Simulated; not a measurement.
# Al2O3: Cl on a O site, part 2 of 3

What does Cl on a O site do to the electrons of Al2O3 (Pnnm host)? The defect is relaxed in a supercell and its densities are compared with the perfect crystal's.

DFT PBE, scalar-relativistic, plane waves, PAW.

**4. The neutral defect**

Input file input.yaml:

```yaml
crystal:
  lattice:
    - [0.0, 0.0, 9.359586]
    - [-9.227554, 0.0, -3.119862]
    - [4.613777, -9.563279, 0.0]
  atoms:
    - { symbol: Al, position: [0.0819732732, 0.7455615977, 0.6036542606], spin: 0.2 }
    - { symbol: Al, position: [0.5337254207, 0.1080256584, 0.680635974] }
    - { symbol: Al, position: [0.8707159506, 0.1156674352, 0.6844699964] }
    - { symbol: Al, position: [0.3790476417, 0.6448745712, 0.656864882] }
    - { symbol: Al, position: [0.7179119521, 0.6451303635, 0.6576826297] }
    - { symbol: Al, position: [0.2054576581, 0.1048161992, 0.6817889591] }
    - { symbol: Al, position: [0.9622267849, 0.3870238714, 0.3164343288] }
    - { symbol: Al, position: [0.4537383462, 0.8577173908, 0.3406657619] }
    - { symbol: Al, position: [0.7855078629, 0.8605205131, 0.3427451665] }
    - { symbol: Al, position: [0.293443657, 0.380719739, 0.3196092607] }
    - { symbol: Al, position: [0.6267270205, 0.380969276, 0.3200682629] }
    - { symbol: Al, position: [0.1178760836, 0.8535983385, 0.3498840438] }
    - { symbol: Al, position: [0.9861768777, 0.9666635182, 0.8610991275] }
    - { symbol: Al, position: [0.4826982, 0.4488472409, 0.8018251757] }
    - { symbol: Al, position: [0.7940561732, 0.4436143406, 0.8130571484], spin: 0.2 }
    - { symbol: Al, position: [0.3236548577, 0.9625093852, 0.8614602519] }
    - { symbol: Al, position: [0.6540556312, 0.9633193714, 0.8566353718] }
    - { symbol: Al, position: [0.1681118566, 0.439169137, 0.8091157786], spin: 0.2 }
    - { symbol: Al, position: [0.6835164998, 0.0487787917, 0.1970671572] }
    - { symbol: Al, position: [0.1784537654, 0.5361774725, 0.1478044796] }
    - { symbol: Al, position: [0.5114188621, 0.5337121228, 0.1459054825] }
    - { symbol: Al, position: [0.016156185, 0.0476076273, 0.2008978667] }
    - { symbol: Al, position: [0.3469548755, 0.0440277994, 0.1995170212] }
    - { symbol: Al, position: [0.8457406756, 0.5383510387, 0.1498788659] }
    - { symbol: Cl, position: [0.9951140249, 0.4844688701, 0.7004266959], spin: 0.2 }
    - { symbol: O, position: [0.513223797, 1.0407153021, 0.8179869844] }
    - { symbol: O, position: [0.8461044774, 1.0433603964, 0.8182585634] }
    - { symbol: O, position: [0.340931183, 0.5119658388, 0.747445583] }
    - { symbol: O, position: [0.6672919681, 0.5119749068, 0.7481278053] }
    - { symbol: O, position: [0.1805889221, 1.0362171675, 0.8180114555] }
    - { symbol: O, position: [-0.0043636244, -0.0211740423, 0.0241913658] }
    - { symbol: O, position: [0.4992294977, 0.497214559, -0.0249425541] }
    - { symbol: O, position: [0.8414469013, 0.5267877486, -0.0133607565] }
    - { symbol: O, position: [0.3209484844, -0.0314592139, 0.0223349717] }
    - { symbol: O, position: [0.6603930617, -0.0177768067, 0.0216303467] }
    - { symbol: O, position: [0.1720317013, 0.5167459194, -0.0178777834] }
    - { symbol: O, position: [0.7583832192, 0.2689603522, 0.2852383096] }
    - { symbol: O, position: [0.2483773824, 0.7469786594, 0.2769539503] }
    - { symbol: O, position: [0.582685833, 0.7459732014, 0.2728900289] }
    - { symbol: O, position: [0.0870610524, 0.268169479, 0.2849450656] }
    - { symbol: O, position: [0.4211517553, 0.2639087708, 0.2795734981] }
    - { symbol: O, position: [0.9156293205, 0.7479941524, 0.2811935808] }
    - { symbol: O, position: [0.9224566593, 0.7700100495, 0.709763071] }
    - { symbol: O, position: [0.4063065538, 0.2253291769, 0.7078225372] }
    - { symbol: O, position: [0.7368448307, 0.227814432, 0.7217724501] }
    - { symbol: O, position: [0.2564414357, 0.7677150557, 0.7088531015] }
    - { symbol: O, position: [0.5850997539, 0.754812289, 0.7236726373] }
    - { symbol: O, position: [0.0818865959, 0.221834911, 0.7157042636] }
    - { symbol: O, position: [-0.0147982728, 0.4570947256, 0.1803767952] }
    - { symbol: O, position: [0.4999415121, -0.0047315449, 0.2591315712] }
    - { symbol: O, position: [0.8305663583, -0.0060638516, 0.2575238634] }
    - { symbol: O, position: [0.3210437645, 0.464538371, 0.1920718676] }
    - { symbol: O, position: [0.6551342717, 0.4642652775, 0.1922595896] }
    - { symbol: O, position: [0.1654943064, -0.0011425245, 0.2735525552] }
    - { symbol: O, position: [0.0207142881, 0.5640595059, 0.4624782245] }
    - { symbol: O, position: [0.4809364195, -0.0441358321, 0.5175379412] }
    - { symbol: O, position: [0.8254477245, -0.0323157114, 0.5191679341] }
    - { symbol: O, position: [0.3439698713, 0.5305099068, 0.482873206] }
    - { symbol: O, position: [0.6763394254, 0.5306842564, 0.4835665165] }
    - { symbol: O, position: [0.1366168695, -0.0926730896, 0.5367088527] }
magnetization:
  spin_polarized: true
basis:
  ecutwfc: 420
  fft_grid_basis: typed
kpoints:
  mp_grid: { grid: [2, 2, 1] }
hamiltonian:
  xc: pbe
  pseudopotentials: { kind: paw }
scf:
  occupations: { method: gaussian, width: 0.05 }
output:
  forces: true
  stress: false
  eigenvalues: true
  bader: true
  write_density: true
  volumetric_format: npy
  populations: true
```

Started as:

```
dft run input.yaml --threads 4 --pin off --max-ram 10240MiB --backend cpu --events-out ev --progress --plain --runs-dir out
```

The log of the run:

```text
Warning: RAYON_NUM_THREADS=4 ignored (pool sized by the plan → 4); use --threads N
[... 10 set-up lines as earlier in the session ...]
Crystal: 60 atoms, lattice volume = 825.943 Å³
Basis set: ecut = 420 eV, 16159 PW (Γ), exchange–correlation on 128×144×144 points (8 copies of the dense FFT grid, shifted against one another)
Bands: 205, of which v1, the nominal top of the filled ones, is band 145 counted from 1 (144 counted from 0)
[... 2 set-up lines as earlier in the session ...]
Magnetic group: BNS 1.1 (UNI 1), of the structure as read, at distance tolerance 9.4e-5 Å
k-points: 4
[... 7 set-up lines as earlier in the session ...]
Initial density: superposition of atomic densities (chi_scale 0.1, normalization cell, long waves kept (reshape's long-wave potential 0.07 eV rms))
Starting moments: Σ|m| = 0.8 μB on 4 of 60 sites
[... 2 set-up lines as earlier in the session ...]
SCF iter   1: F=—  HF=-33956.039257 eV  |F-HF|=—  |Δ(HF+E_count)|=         —  Δρ=5.83e-2 (↑5.83e-2 ↓5.83e-2)  dr2=1.23e2  dr2_m=1.97e-2  M=0.079 μB ∫|m|=0.147 μB  β_m=0.30  ethr=3.10e-3  ⟨swp⟩=6.0  Hψ=6969  notcnv=0  defer=112
preconditioner: auto → Kerker (q_TF=auto, 2.290 Å⁻¹)  [metal: Δε(μ)=0.021 eV  Ē_g=12.669 eV  σ=0.050 eV  W_gap=0.24  n_scr=168 (ndim 8)  ℏωp=19.1 eV  f_vac=0.033  D(μ)=9.60/eV (n_scr^D=44)]
spin=Collinear: Kerker preconditioning applied to the charge; magnetization (m = ρ↑ − ρ↓) channel mixes plain (no charge-response kernel on spin).
SCF iter   2: F=—  HF=-33931.123309 eV  |F-HF|=—  |Δ(HF+E_count)|=    2.49e1  Δρ=2.94e-2 (↑2.94e-2 ↓2.94e-2)  dr2=3.68e1  dr2_m=9.92e-3  M=0.064 μB ∫|m|=0.124 μB  β_m=0.30  ethr=3.10e-3  ⟨swp⟩=2.5  Hψ=3092  notcnv=0  defer=426
SCF iter   3: F=—  HF=-33922.358401 eV  |F-HF|=—  |Δ(HF+E_count)|=    8.76e0  Δρ=1.66e-2 (↑1.65e-2 ↓1.66e-2)  dr2=5.81e0  dr2_m=4.94e-3  M=0.054 μB ∫|m|=0.107 μB  β_m=0.30  ethr=3.10e-3  ⟨swp⟩=2.2  Hψ=3058  notcnv=0  defer=424
[... 5 lines left out ...]
spin-set hold released at iteration 7 (site moments contracting): the magnetisation degrees of freedom join the quasi-Newton model from the next iteration; the mixer history was flushed
[... 14 lines left out ...]
SCF iter  22: F=—  HF=-33921.680772 eV  |F-HF|=—  |Δ(HF+E_count)|=   1.36e-8  Δρ=4.25e-7 (↑4.25e-7 ↓3.98e-7)  dr2=3.34e-9  dr2_m=7.54e-10  M=0.002 μB ∫|m|=0.002 μB  β_m=0.97  ethr=1.84e-12  ⟨swp⟩=3.4  Hψ=3548  notcnv=0
SCF iter  23: F=—  HF=-33921.680772 eV  |F-HF|=—  |Δ(HF+E_count)|=   1.18e-8  Δρ=2.95e-7 (↑2.51e-7 ↓2.95e-7)  dr2=1.02e-9  dr2_m=4.12e-10  M=0.001 μB ∫|m|=0.001 μB  β_m=0.98  ethr=1.15e-12  ⟨swp⟩=3.0  Hψ=3604  notcnv=0
SCF iter  24: F=-33921.680772 eV  HF=-33921.680772 eV  |F-HF|=5.02e-10  |Δ(HF+E_count)|=   5.75e-9  Δρ=2.40e-7 (↑2.40e-7 ↓2.09e-7)  dr2=6.44e-10  dr2_m=2.35e-10  M=0.001 μB ∫|m|=0.001 μB  ethr=1.00e-12  ⟨swp⟩=3.1  Hψ=3405  notcnv=0
SCF 1 converged in 24 iterations: F = -33921.680772 eV  dr2 = 6.44e-10
WARN: the starting moments were not kept: the SCF closed with an absolute magnetisation of 9.8e-4 μB, where they sum to 0.8 μB in size (4 sites). That is at most 0.1 of that sum. Measured as dr2_m measures the in/out step, that magnetisation stands 1.5e-8 eV from none, at or under the dr2_threshold of 1.0e-7 eV: it is no larger than a step whose dr2_m would equal this threshold. The system may hold no moment; this SCF shows only that its start led to no more than that. To try another start: raise the starting moments (crystal.atoms[].spin, magnetization.per_species, magnetization.initial_magnetization, or on a non-collinear deck that types none of these the spinor_matrix: blocks that start its atoms; where the total moment is fixed, keep their sum and leave initial_magnetization as it is; typed ones take the place of any that the run laid by itself, positive ones on a crystal's lanthanoids without a Hubbard term where scf.initial_density.shell_occupations: [] is typed) or, if the notice of its spin-set hold's release reads "site moments contracting" or "site moments show no strong build", lengthen the hold (scf.mixing.spin_hold: { on: { confirm: 4 } }). Each may lead to a state that holds a moment. A second SCF, from the converged charge density, with the starting moments and any scf.initial_density.shell_occupations laid on it anew, would have followed, and was not run: the deck does not ask for one (magnetization.retry_lost_moments is false, the default). To let it run, set magnetization.retry_lost_moments: true and run the deck again, where that key's refused combinations let it; where memory then withholds it, that run's warning says so.
SCF converged after 24 iterations
Magnetization: 0.0009 μB (144.5005 up, 144.4995 down)
Absolute magnetization: 0.0010 μB (∫|ρ↑−ρ↓|, with the PAW one-centre terms)
Spin contamination: 0.0000 ħ² per cell (⟨S²⟩ above its minimum at these occupations)
Per-site moments (μB) at R_I (Å): [(4.074063318703569e-6, 0.6988580240007947), (2.3090689889431883e-6, 0.6973273324521668), (2.7719324663390016e-6, 0.6980764206991584), (9.691936858410989e-7, 0.6943317247425032), (6.602539316299289e-8, 0.694854326686107), (1.0370646906479355e-5, 0.7442329382654513), (9.290980045815565e-7, 0.6990481149724442), (9.556101960655673e-7, 0.6990376817475842), (5.044214047268403e-7, 0.6998801762741651), (1.1275854879410847e-6, 0.6943450650260562), (3.7836061433213757e-7, 0.6949267383560647), (8.17807519009562e-6, 0.7502906375412199), (2.058346044958419e-6, 0.6957839786236262), (1.095277970355175e-6, 0.6987138828456272), (2.0966454898771013e-7, 0.6890900956985486), (2.0288316051452604e-6, 0.6951939417674416), (9.829529776818303e-7, 0.6944345329323244), (1.6704200837103085e-6, 0.6885598697678351), (1.0563361772126303e-6, 0.6967539851561527), (1.0974248588896252e-6, 0.6967333525000328), (3.3589305675912987e-7, 0.6992269696660084), (2.9915294917542786e-6, 0.7011121091027552), (3.0141396640302276e-6, 0.7007420932514555), (2.0447600292401855e-7, 0.6969867192875822), (5.775454076235096e-6, 0.9247043754392813), (4.2974911478545395e-6, 0.7493711763857447), (4.860459950819133e-6, 0.7478594997671227), (6.003593009587923e-6, 0.7373826271454408), (5.829000718992863e-6, 0.7391020628263317), (5.18622785912758e-6, 0.7480767339234753), (2.9790216664622867e-6, 0.6957839786236262), (5.2072101109966515e-6, 0.6987138828456272), (4.602128761228831e-6, 0.6890900956985486), (2.0847773503042777e-6, 0.6951939417674416), (3.709694631963092e-6, 0.6944345329323244), (4.1657301817889204e-6, 0.6885598697678351), (3.225242228314675e-6, 0.7551792064442632), (6.736339924217847e-6, 0.7516856736552673), (4.482063796026821e-6, 0.7556622384417288), (3.7967036862899466e-6, 0.7562152655399427), (4.498277186602938e-6, 0.7539269363155423), (7.46111445067561e-6, 0.7502906375412199), (6.0351064187881195e-6, 0.7540099771898243), (9.042498585944872e-6, 0.7502006529522158), (5.7911058408458915e-6, 0.7432347952494821), (4.698870197216359e-6, 0.7522733741912849), (4.73379347830789e-6, 0.7532425623516524), (7.895772318254685e-6, 0.746289081430415), (3.2886017795709476e-6, 0.7502451193225883), (4.777108245076904e-6, 0.751097894205776), (4.748274296965427e-6, 0.7496354085341365), (3.422783098673724e-6, 0.7541317799415742), (3.895716464740858e-6, 0.7537534758753921), (9.641526216977093e-6, 0.7603546141143034), (4.675893190589274e-6, 0.6988580240007947), (5.944142377298636e-6, 0.6973273324521668), (6.939691032008898e-6, 0.6980764206991584), (3.2708676136643377e-6, 0.6943317247425032), (4.14032510614768e-6, 0.694854326686107), (1.3897114808415488e-5, 0.7442329382654513)]
Free energy (F): -33921.680772 eV
Harris-Foulkes:  -33921.680772 eV  (|F-HF|=5.02e-10)
Internal energy: -33921.669573 eV  (E = F + TS)
E sigma→0 (E₀):  -33921.675172 eV
Entropy (-TS):   -0.011199 eV (-0.187 meV/atom)
Fermi energy:    7.102338 eV
--- Per-component energies (eV) ---
  E_band       = -1050.006150
  E_kinetic    = 6962.139383
  E_local      = -17623.693972  (includes V_loc(G=0)·N_el)
  E_nonlocal   = 1939.078254
  E_hartree    = 6587.222045
  E_xc         = -3668.152183
  E_vxc        = -4143.248260  (∫ρ·V_xc dr)
  E_paw        = -17430.565634  (= ΣΔE_a)
  E_vpaw       = -1358.815698  (= ΣTr[D̂ρ^β])
  E_aug_tail   = 0.088250  (compensation charges beyond the density's cutoff)
  E_ewald      = -10687.785715
  E_smearing   = -0.011199  (= −TS)
  E_closure    = 0.000000  (closes the sum)
  Σ components = -33921.680772   (vs F -33921.680772, Δ=0.00e0)
--- Forces (eV/Å), atoms counted from 1 ---
  atom   1  Al     0.00544225    -0.01601505    -0.00688825
  atom   2  Al    -0.00412509     0.00367889    -0.00105467
  atom   3  Al    -0.01668426     0.01013054     0.00286919
  atom   4  Al    -0.00751290    -0.01146553    -0.00445245
  atom   5  Al    -0.01000399    -0.00073983     0.01410432
  atom   6  Al    -0.00707213     0.01716725     0.00408482
  atom   7  Al     0.02977427     0.00180911    -0.00051922
  atom   8  Al    -0.00337683    -0.00335172     0.00690669
  atom   9  Al    -0.00223692    -0.00022233    -0.00129170
  atom  10  Al     0.00833538    -0.00583722     0.00545805
  atom  11  Al     0.00343323    -0.01274592     0.00324502
  atom  12  Al    -0.00795365    -0.01369206    -0.00268853
  atom  13  Al     0.02464226     0.01313797     0.01658546
  atom  14  Al    -0.01140949     0.02101865    -0.00289208
  atom  15  Al     0.00485299    -0.01144786     0.01039350
  atom  16  Al     0.01741195     0.01091685    -0.00553160
  atom  17  Al    -0.00283843     0.00672037    -0.00366547
  atom  18  Al    -0.00943260    -0.00342258    -0.02425096
  atom  19  Al    -0.01340579     0.00820732     0.00986368
  atom  20  Al    -0.00057883    -0.00311669     0.01340222
  atom  21  Al     0.00355348    -0.00524344     0.00529085
  atom  22  Al    -0.00892517     0.00901555    -0.00384306
  atom  23  Al    -0.02184865     0.00081208     0.00466615
  atom  24  Al    -0.00403579    -0.00267327    -0.02199703
  atom  25  Cl    -0.04166274    -0.01326914    -0.00953804
  atom  26  O     -0.00032665    -0.00117702    -0.00838692
  atom  27  O     -0.00026794    -0.00560740     0.00340863
  atom  28  O      0.00811546    -0.00751636     0.02170122
  atom  29  O      0.00809418    -0.00680213    -0.00727287
  atom  30  O      0.00417120     0.00814112    -0.00358391
  atom  31  O      0.00321926    -0.00060012    -0.00747365
  atom  32  O      0.00518617    -0.01438238     0.00296786
  atom  33  O      0.00352839    -0.00761057    -0.00021425
  atom  34  O      0.00452493    -0.00229470     0.00280711
  atom  35  O      0.01286191    -0.00441242    -0.00105227
  atom  36  O      0.01029451    -0.00713731     0.00782558
  atom  37  O      0.00703954     0.00431492    -0.00276654
  atom  38  O      0.00206735     0.00821083     0.00059522
  atom  39  O      0.00646245     0.00762063    -0.00526882
  atom  40  O     -0.00076588    -0.00435657     0.00023099
  atom  41  O      0.00820809     0.00281779    -0.00735129
  atom  42  O      0.00109539     0.00760982    -0.00083035
  atom  43  O     -0.01281075    -0.00433708     0.00007514
  atom  44  O     -0.00045585     0.00258841     0.00035348
  atom  45  O      0.02209045    -0.01267760    -0.01466349
  atom  46  O     -0.01384196     0.00410000    -0.00388874
  atom  47  O     -0.00773502    -0.00967288     0.00142175
  atom  48  O      0.02620552    -0.01621759     0.00973318
  atom  49  O      0.00047885    -0.00002836     0.00690989
  atom  50  O      0.00738533     0.00371861    -0.00450357
  atom  51  O      0.00756424     0.00448575    -0.00334016
  atom  52  O     -0.01275179     0.00503008     0.00216503
  atom  53  O     -0.01152768     0.00224518    -0.00004641
  atom  54  O      0.00523687     0.01579564    -0.00091739
  atom  55  O     -0.03797727     0.01389319     0.00241207
  atom  56  O      0.00965698     0.00809110    -0.00737914
  atom  57  O      0.01026708     0.01747614     0.00168439
  atom  58  O      0.00283198    -0.00302437    -0.00249154
  atom  59  O      0.00491644    -0.00827150     0.00777082
  atom  60  O     -0.00741471     0.00058670     0.00116912
  max |Σ_I F_I| component: 5.70e-5 eV/Å
--- Band table (eV; the first three rows and the last of 8) ---
[... 4 lines left out ...]
--- Löwdin populations: 60 sites ---
  site symbol       q [e]    m [muB]
     0     Al      1.6732     0.0000
     1     Al      1.6576     0.0000
     2     Al      1.6555     0.0000
     3     Al      1.6328     0.0000
     4     Al      1.6334     0.0000
     5     Al      1.6667     0.0001
     6     Al      1.6470     0.0000
     7     Al      1.6387     0.0000
     8     Al      1.6367     0.0000
     9     Al      1.6450     0.0000
    10     Al      1.6405     0.0000
    11     Al      1.6503     0.0001
    12     Al      1.6522     0.0000
    13     Al      1.6490     0.0000
    14     Al      1.7204     0.0000
    15     Al      1.6518     0.0000
    16     Al      1.6500     0.0000
    17     Al      1.7258     0.0000
    18     Al      1.6336     0.0000
    19     Al      1.6329     0.0000
    20     Al      1.6336     0.0000
    21     Al      1.6439     0.0000
    22     Al      1.6449     0.0000
    23     Al      1.6315     0.0000
    24     Cl      7.1027     0.0000
    25      O      6.8430     0.0000
    26      O      6.8423     0.0000
    27      O      6.8443     0.0000
    28      O      6.8438     0.0000
    29      O      6.8372     0.0000
    30      O      6.8716     0.0000
    31      O      6.8749     0.0000
    32      O      6.8758     0.0000
    33      O      6.8716     0.0000
    34      O      6.8800     0.0000
    35      O      6.8760     0.0000
    36      O      6.8417     0.0000
    37      O      6.8394     0.0000
    38      O      6.8410     0.0000
    39      O      6.8411     0.0000
    40      O      6.8419     0.0000
    41      O      6.8403     0.0000
    42      O      6.8399     0.0000
    43      O      6.8343     0.0000
    44      O      6.8456     0.0000
    45      O      6.8417     0.0000
    46      O      6.8422     0.0000
    47      O      6.8415     0.0000
    48      O      6.8439     0.0000
    49      O      6.8444     0.0000
    50      O      6.8465     0.0000
    51      O      6.8425     0.0000
    52      O      6.8428     0.0000
    53      O      6.8299     0.0000
    54      O      6.8836     0.0000
    55      O      6.8784     0.0000
    56      O      6.8797     0.0000
    57      O      6.8852     0.0000
    58      O      6.8852     0.0000
    59      O      6.8247     0.0000
  spilling = 0.008348 (of n_electrons = 289.000000)
--- Bader charges: 60 sites ---
  site symbol  charge [e]  shift [e]    m [muB]
     0     Al      2.5192     0.0017     0.0000
     1     Al      2.5151     0.0021     0.0000
     2     Al      2.5154     0.0020     0.0000
     3     Al      2.5268     0.0019     0.0000
     4     Al      2.5267     0.0019     0.0000
     5     Al      2.4921     0.0018     0.0000
     6     Al      2.5223     0.0021     0.0000
     7     Al      2.5236     0.0021     0.0000
     8     Al      2.5252     0.0020     0.0000
     9     Al      2.5215     0.0021     0.0000
    10     Al      2.5229     0.0021     0.0000
    11     Al      2.5058     0.0017     0.0000
    12     Al      2.5153     0.0021     0.0000
    13     Al      2.5203     0.0020     0.0000
    14     Al      2.4985     0.0022     0.0000
    15     Al      2.5162     0.0022     0.0000
    16     Al      2.5200     0.0021     0.0000
    17     Al      2.4961     0.0022     0.0000
    18     Al      2.5240     0.0021     0.0000
    19     Al      2.5252     0.0021     0.0000
    20     Al      2.5250     0.0021     0.0000
    21     Al      2.5177     0.0020     0.0000
    22     Al      2.5173     0.0020     0.0000
    23     Al      2.5256     0.0021     0.0000
    24     Cl     -0.8585     0.0001     0.0000
    25      O     -1.7208     0.0011     0.0000
    26      O     -1.7190     0.0011     0.0000
    27      O     -1.7157     0.0012     0.0000
    28      O     -1.7128     0.0011     0.0000
    29      O     -1.7235     0.0010     0.0000
    30      O     -1.6661     0.0021     0.0000
    31      O     -1.6645     0.0020     0.0000
    32      O     -1.6587     0.0023     0.0000
    33      O     -1.6660     0.0021     0.0000
    34      O     -1.6652     0.0021     0.0000
    35      O     -1.6619     0.0023     0.0000
    36      O     -1.7135     0.0011     0.0000
    37      O     -1.7143     0.0011     0.0000
    38      O     -1.7097     0.0011     0.0000
    39      O     -1.7200     0.0011     0.0000
    40      O     -1.7207     0.0011     0.0000
    41      O     -1.7120     0.0011     0.0000
    42      O     -1.7029     0.0010     0.0000
    43      O     -1.7419     0.0010     0.0001
    44      O     -1.7255     0.0011     0.0000
    45      O     -1.7038     0.0010     0.0000
    46      O     -1.7059     0.0010     0.0000
    47      O     -1.7403     0.0011     0.0001
    48      O     -1.7108     0.0011     0.0000
    49      O     -1.7196     0.0011     0.0000
    50      O     -1.7173     0.0011     0.0000
    51      O     -1.7125     0.0011     0.0000
    52      O     -1.7094     0.0011     0.0000
    53      O     -1.7433     0.0009     0.0001
    54      O     -1.6548     0.0020     0.0000
    55      O     -1.6718     0.0020     0.0000
    56      O     -1.6709     0.0020     0.0000
    57      O     -1.6640     0.0021     0.0000
    58      O     -1.6622     0.0021     0.0000
    59      O     -1.7378     0.0011     0.0001
  estimated error of the sums over rays = 4.8e-4 e
```

Run time: 4.6 min. Hardware: 4 threads of Arm Neoverse V1, shared host; peak memory 3.5 GiB.

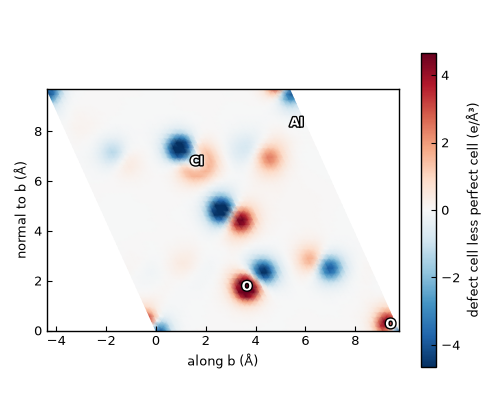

Density of the defect cell less that of the perfect one in a lattice plane of the grid's cell (edges 9.74 and 10.62 Å, at 0.985 of the third edge), which holds Al and Cl and O; moved atoms show as pairs of gain and loss.

(Continued in part 3 of 3.)
